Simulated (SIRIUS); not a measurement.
# CrBr$_{2}$: what the fields show

Input file:

```
{
  "control": {
    "processing_unit": "cpu",
    "std_evp_solver_name": "lapack",
    "gen_evp_solver_name": "lapack",
    "verbosity": 2,
    "print_forces": true,
    "ortho_rf": true,
    "use_second_variation": true,
    "rmt_max": 3.0,
    "num_bands_to_print": 24,
    "save_wf": true
  },
  "parameters": {
    "electronic_structure_method": "full_potential_lapwlo",
    "xc_functionals": ["XC_GGA_X_PBE", "XC_GGA_C_PBE"],
    "core_relativity": "none",
    "valence_relativity": "none",
    "num_fv_states": 42,
    "smearing": "fermi_dirac",
    "smearing_width": 0.0018374661,
    "pw_cutoff": 20,
    "gk_cutoff": 3.73,
    "lmax_apw": 10,
    "lmax_rho": 8,
    "lmax_pot": 8,
    "num_mag_dims": 1,
    "auto_rmt": 0,
    "ngridk": [6, 6, 3],
    "shiftk": [0, 0, 0],
    "num_dft_iter": 80,
    "energy_tol": 1e-07,
    "density_tol": 1e-05,
    "use_symmetry": true
  },
  "settings": {"tol_ne": 1e-10},
  "iterative_solver": {"type": "exact"},
  "mixer": {"type": "anderson", "beta": 0.4, "max_history": 8},
  "unit_cell": {
    "lattice_vectors": [[7.0763988374, -3.4601924691, 0.0], [7.0763988374, 3.4601924691, 0.0], [-1.3735417645, 0.0, 12.2188670766]],
    "atom_types": ["Br", "Cr"],
    "atom_files": {"Br": "Br.json", "Cr": "Cr.json"},
    "atoms": {
      "Br": [[0.354226, 0.354226, 0.766772, 0.0, 0.0, 0.0], [0.645774, 0.645774, 0.233228, 0.0, 0.0, 0.0]],
      "Cr": [[0.0, 0.0, 0.0, 0.0, 0.0, 3.0]]
    }
  }
}
```

Run with:

```sh
OMP_NUM_THREADS=1 sirius.scf --input=sirius_start.json --output=start.json
OMP_NUM_THREADS=1 sirius.scf --input=sirius.json --output=output.json --task=1
OMP_NUM_THREADS=1 sirius.scf --input=sirius_bands.json --output=bands_out.json --task=2
```

Below, planes, directions and counts refer to the conventional cell (a = 7.49 Å, b = 3.66 Å, c = 6.51 Å, α = 90.00°, β = 96.41°, γ = 90.00°).

Space group C2/m; a structure from a database of computed crystals, not necessarily the ambient phase; spin-polarised.

These are results of SIRIUS Kohn-Sham DFT of a periodic cell, PBE, all-electron FP-LAPW in SIRIUS 7.12.0, not measurements.

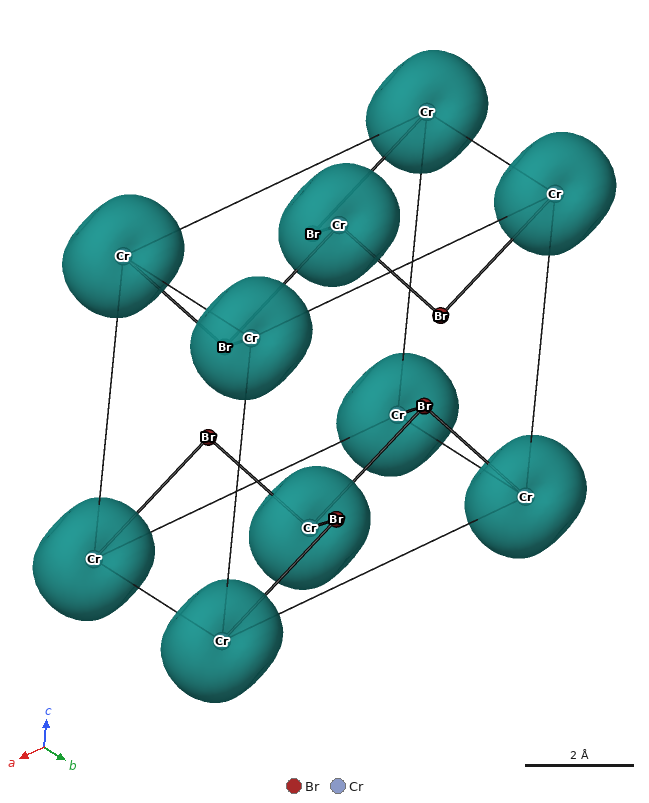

Figure 1. Isosurface of the magnetisation density (up minus down) at +0.1 e/Å³ (teal), seen at an oblique angle. Sticks mark near contacts.

> Where is the spin, and how is it ordered?

The spin density sits on Cr: +3.6 μB (×2) in one cell of 6 atoms: parallel moments, as they must be, since the calculation's own cell holds one magnetic site. The cell of the calculation (3 atoms) carries 4.0 μB of net spin moment.

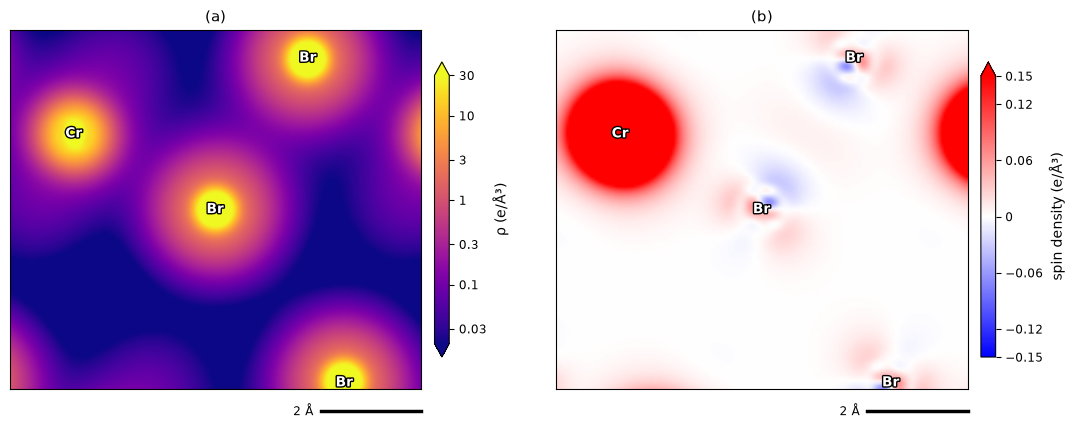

Figure 2. (a) total electron density; (b) magnetisation density (up minus down) on the (010) plane of the conventional cell.

> Describe what can be read from this map.

- The plane passes through Br and Cr nuclei.
- Between the atoms the lowest density in this plane is 0.004 e/Å³.

> Does the calculation give a band gap?

It is gapped, with a Kohn–Sham gap of 0.67 eV on the k-point mesh, an upper bound to the gap of this method.

Time and hardware: the PBE band structure behind this (3 atoms in its input) took 5.4 min (wall time) on one thread of Arm Neoverse V1. The host was shared with other jobs, which can slow a run.
